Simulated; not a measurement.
# CdAu: a two-dimensional strain map, part 2 of 2

The task, for CdAu: map the energy over biaxial and axial strain.

DFT LDA, scalar-relativistic, plane waves, PAW. The steps go on from the part before.

### Step 14. At p = -0.050, q = 0.025

The COD cell was measured well above room temperature, so it is larger than a cold one.

input.yaml

```yaml
crystal:
  lattice:
    - [3.173, 0.0, 0.0]
    - [0.0, 3.173, 0.0]
    - [0.0, 0.0, 3.4235]
  atoms:
    - { symbol: Cd, position: [0.5, 0.5, 0.5] }
    - { symbol: Au, position: [0.0, 0.0, 0.0] }
basis:
  ecutwfc: 420
kpoints:
  mp_grid: { grid: [14, 14, 14] }
hamiltonian:
  xc: lda
scf:
  occupations: { method: gaussian, width: 0.15 }
output:
  forces: true
  stress: true
  eigenvalues: true
```

What it wrote, cut to the lines that bear on the results:

```text
Warning: RAYON_NUM_THREADS=1 ignored (pool sized by the plan → 1); use --threads N
[...]
Pseudopotentials: kind: paw
Pseudopotential: Cd, paw, valence charge 20, recommended cutoff 420 eV (normal), Cd.paw
Pseudopotential: Au, paw, valence charge 19, recommended cutoff 420 eV (normal), Au.paw
Functional definition: SPW92
[...]
Crystal: 2 atoms, lattice volume = 34.468 Å³
Basis set: ecut = 420 eV, 675 PW (Γ)
Bands: 24, of which v1, the nominal top of the filled ones, is band 20 counted from 1 (19 counted from 0)
Symmetry: 16 space group operations
Space group: P4/mmm (ITA 123), of the structure as read, at distance tolerance 3.3e-5 Å
k-points: 288 of 2744
[...]
SCF iter   1: F=—  HF=-20983.213735 eV  |F-HF|=—  |Δ(HF+E_count)|=         —  Δρ=8.68e-3  dr2=1.41e-2  ethr=1.77e-3  ⟨swp⟩=5.0  Hψ=25959  notcnv=0
[...]
SCF iter   6: F=-20983.209655 eV  HF=-20983.209655 eV  |F-HF|=3.10e-8  |Δ(HF+E_count)|=   2.10e-7  Δρ=1.30e-5  dr2=4.37e-8  ethr=2.56e-10  ⟨swp⟩=5.7  Hψ=27966  notcnv=0
[...]
SCF converged after 6 iterations
Free energy (F): -20983.209655 eV
[...]
E sigma→0 (E₀):  -20983.207187 eV
Entropy (-TS):   -0.004937 eV (-2.468 meV/atom)
Fermi energy:    19.603379 eV
[...]
--- Forces (eV/Å), atoms counted from 1 ---
  atom   1  Cd     0.00000000     0.00000000     0.00000000
  atom   2  Au    -0.00000000     0.00000000     0.00000000
[...]
--- Stress (GPa, compression-positive) ---
        3.223766       0.000000       0.000000
        0.000000       3.223766       0.000000
        0.000000       0.000000       3.636488
  P = ⅓ Tr σ = 3.3613 GPa (33.613 kbar)
--- Band table (eV; the first three rows and the last of 288) ---
  k-point 0: bands = ["-86.6326", "-83.1615", "-44.2963", "-44.2963", "-44.2957", "-37.9617", "-37.9334", "-37.9334", "9.2028", "9.7683", "9.8206", "10.6588", "10.6588", "10.8188", "14.2112", "14.4872", "15.8199", "15.8199", "15.9143", "22.9995", "25.1271", "25.1271", "27.9731", "31.9372"]
[...]
```

Run time: 9.2 s. Hardware: 1 thread of an x86-64 CPU, shared host; peak memory 0.49 GiB.

### Step 15. At p = -0.025, q = -0.050

input.yaml: that of step 14 with these lines changed.

```diff
@@ -2,5 +2,5 @@
   lattice:
-    - [3.173, 0.0, 0.0]
-    - [0.0, 3.173, 0.0]
-    - [0.0, 0.0, 3.4235]
+    - [3.2565, 0.0, 0.0]
+    - [0.0, 3.2565, 0.0]
+    - [0.0, 0.0, 3.173]
   atoms:
```

What it wrote, cut to the lines that bear on the results:

```text
[...]
SCF converged after 6 iterations
Free energy (F): -20983.179468 eV
[...]
E sigma→0 (E₀):  -20983.176622 eV
Entropy (-TS):   -0.005691 eV (-2.846 meV/atom)
Fermi energy:    20.236978 eV
[...]
--- Forces (eV/Å), atoms counted from 1 ---
  atom   1  Cd     0.00000000     0.00000000     0.00000000
  atom   2  Au     0.00000000     0.00000000     0.00000000
[...]
--- Stress (GPa, compression-positive) ---
        7.316580       0.000000       0.000000
        0.000000       7.316580       0.000000
        0.000000       0.000000       6.978474
  P = ⅓ Tr σ = 7.2039 GPa (72.039 kbar)
--- Band table (eV; the first three rows and the last of 288) ---
  k-point 0: bands = ["-86.0982", "-82.5979", "-43.7343", "-43.7340", "-43.7340", "-37.4155", "-37.4155", "-37.4051", "9.5912", "10.2732", "10.2969", "11.2005", "11.2672", "11.2672", "14.8379", "14.9570", "16.3850", "16.4191", "16.4191", "24.7806", "24.7806", "25.5464", "29.2883", "32.6995"]
[...]
```

It took 8.1 s on 1 thread of an x86-64 CPU, shared host; peak memory 0.5 GiB.

### Step 16. At p = -0.025, q = 0.000

input.yaml: that of step 15 with these lines changed.

```diff
@@ -4,3 +4,3 @@
     - [0.0, 3.2565, 0.0]
-    - [0.0, 0.0, 3.173]
+    - [0.0, 0.0, 3.34]
   atoms:
```

What it wrote, cut to the lines that bear on the results:

```text
[...]
SCF converged after 6 iterations
Free energy (F): -20983.213649 eV
[...]
E sigma→0 (E₀):  -20983.209967 eV
Entropy (-TS):   -0.007365 eV (-3.682 meV/atom)
Fermi energy:    18.897971 eV
[...]
--- Forces (eV/Å), atoms counted from 1 ---
  atom   1  Cd     0.00000000     0.00000000     0.00000000
  atom   2  Au    -0.00000000     0.00000000     0.00000000
[...]
--- Stress (GPa, compression-positive) ---
       -0.569286       0.000000       0.000000
        0.000000      -0.569286       0.000000
        0.000000       0.000000      -0.328124
  P = ⅓ Tr σ = -0.4889 GPa (-4.889 kbar)
--- Band table (eV; the first three rows and the last of 288) ---
  k-point 0: bands = ["-87.2329", "-83.7797", "-44.9142", "-44.9142", "-44.9133", "-38.5476", "-38.5384", "-38.5384", "8.7771", "9.2569", "9.2782", "10.0848", "10.0848", "10.1370", "13.7570", "13.8507", "15.1908", "15.1908", "15.2237", "23.1948", "23.9036", "23.9036", "27.3437", "31.0228"]
[...]
```

It took 8 s on 1 thread of an x86-64 CPU, shared host; peak memory 0.49 GiB.

### Step 17. All points together

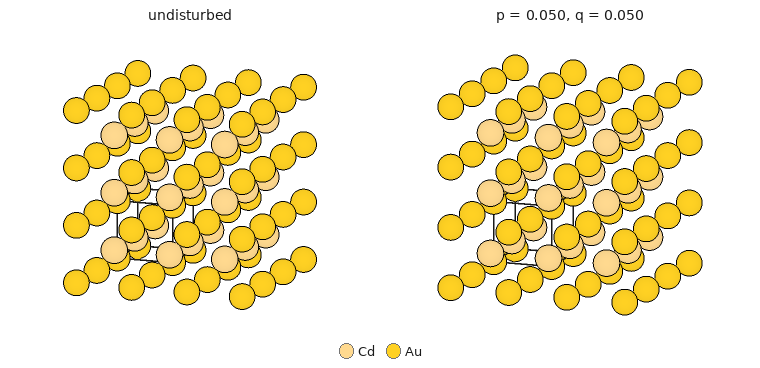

The undisturbed cell and the costliest point of the scan, at one scale, with neighbouring cells.

Energy above the undisturbed cell in meV/atom; points alike by symmetry are filled in, and a dash was not computed:

| p \ q | -0.050 | -0.025 | 0.000 | 0.025 | 0.050 |
| --- | --- | --- | --- | --- | --- |
| -0.050 | 61.2 | 22.8 | -3.3 | -18.3 | -22.9 |
| -0.025 | -3.2 | – | -20.3 | – | – |
| 0.000 | -21.0 | – | 0.0 | – | 47.1 |
| 0.025 | – | – | – | – | – |
| 0.050 | 42.9 | – | 118.8 | – | 210.1 |

Pressure in GPa:

```csv
p \ q,-0.050,-0.025,0.000,0.025,0.050
-0.050,17.4,12.0,7.4,3.4,-0.1
-0.025,7.2,–,-0.5,–,–
0.000,-0.4,–,-6.2,–,-10.2
0.025,–,–,–,–,–
0.050,-9.9,–,-13.0,–,-14.9
```

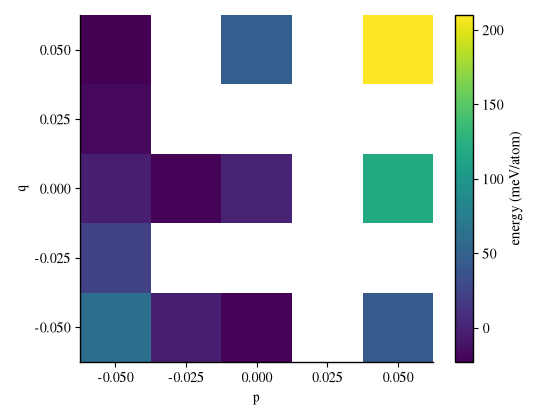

The energy map; blank cells were not computed.

### Step 18. Outcome

What follows sums up all 2 parts.

| quantity | value |
| --- | --- |
| highest point | 210.1 meV/atom at (p, q) = (0.050, 0.050) |
| lowest point away from the origin | -22.9 meV/atom at (-0.050, 0.050) |

Of the points run, the lowest is (-0.050, 0.050), 22.9 meV/atom below the undisturbed cell, which was taken as given and not relaxed at this level. At |p| = |q| = 0.050, points where p and q have the same sign cost 135.6 meV/atom on average, those of opposite sign 10.0: stretching in the plane is cheaper with a contraction along z. Spin-orbit coupling is left out for Au.
